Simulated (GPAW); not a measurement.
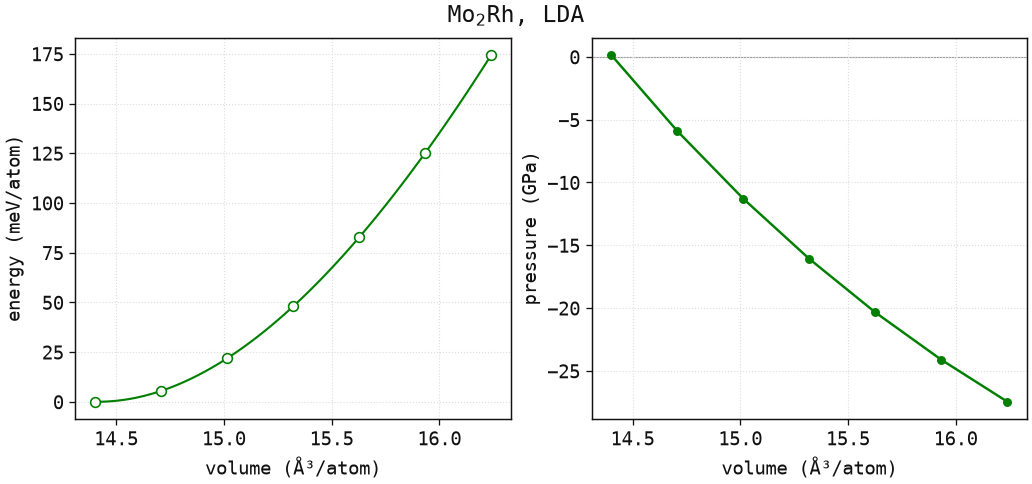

How it was computed, with GPAW 26.7.0: PAW DFT in plane waves, on a grid or in atomic orbitals, no spin polarisation; energies at scaled volumes of the given cell, shape and fractions fixed, counted from the fit's minimum, third-order Birch-Murnaghan fit. Level: LDA.

k mesh 7×7×7; occupations Fermi–Dirac; smearing width 0.05 eV; potentials GPAW PAW data sets (gpaw data 1.2.1); wave cutoff 600 eV; program settings basis pw.

Structure:
```xyz
3
Lattice="0.0000 1.9738 6.2088 1.8753 0.0000 6.2088 1.8753 1.9738 0.0000" Properties=species:S:1:pos:R:3 pbc="T T T"
Rh    0.0000    0.0000    0.0000
Mo    1.8753    1.9738    8.1884
Mo    1.8753    1.9738    4.2292
```

Caption: Energy and pressure against volume for Mo₂Rh, space group Fmmm (No. 69).

A third-order Birch–Murnaghan fit gives V0 = 14.41 Å³/atom, B0 = 301 GPa and B′ = 4.6. The energy rises from 0 meV/atom at volume 14.40 Å³/atom to 174 meV/atom at 16.24 Å³/atom. The pressure falls from 0.14 GPa at volume 14.40 Å³/atom to −27.46 GPa at 16.24 Å³/atom, and changes sign near 14.41 Å³/atom.

Keep in mind: coarse k mesh; the fit and the printed pressures don't fully agree, or the minimum lies near the end of the range; shape and atomic fractions are frozen while scaling, which makes layered, chain and framework solids too stiff.

Input of the run:
```
from ase import Atoms
from ase.eos import EquationOfState
from ase.io import Trajectory
from ase.units import GPa
from gpaw import GPAW, PW

atoms = Atoms(['Rh', 'Mo', 'Mo'],
              cell=[[0.0, 1.973752, 6.208803],
                    [1.875332, 0.0, 6.208803],
                    [1.875332, 1.973752, 0.0]],
              scaled_positions=[[0.0, 0.0, 0.0],
                                [0.659421, 0.659421, 0.340579],
                                [0.340579, 0.340579, 0.659421]],
              pbc=True)

traj = Trajectory('eos.traj', 'w')
volumes, energies = [], []
for x in [0.94, 0.96, 0.98, 1.0, 1.02, 1.04, 1.06]:
    a = atoms.copy()
    a.set_cell(atoms.cell * x**(1 / 3), scale_atoms=True)
    calc = GPAW(mode=PW(600),
                xc='LDA',
                kpts={'size': (7, 7, 7), 'gamma': True},
                occupations={'name': 'fermi-dirac', 'width': 0.05},
                nbands=39,
                convergence={'density': 1e-05, 'energy': 1e-05},
                maxiter=150,
                txt=f'eos-{x:.2f}.txt')
    a.calc = calc
    energies.append(a.get_potential_energy(force_consistent=True))
    volumes.append(a.get_volume())
    p = -a.get_stress()[:3].mean() / GPa
    calc.write(f'eos-{x:.2f}.gpw')
    traj.write(a)
    print(f'{x:.2f} {volumes[-1]:10.4f} A^3 {energies[-1]:14.6f} eV {p:9.3f} GPa', flush=True)

v0, e0, B = EquationOfState(volumes, energies, eos='birchmurnaghan').fit()
print(f'V0 = {v0:.4f} A^3, E0 = {e0:.6f} eV, B0 = {B / GPa:.2f} GPa')
```

Launched with:
```bash
OMP_NUM_THREADS=1 python run.py
```

Run time: the LDA equation of state behind this (3 atoms in its input) took 37 min of wall time on one thread of Arm Neoverse V2. The host was shared with other jobs.
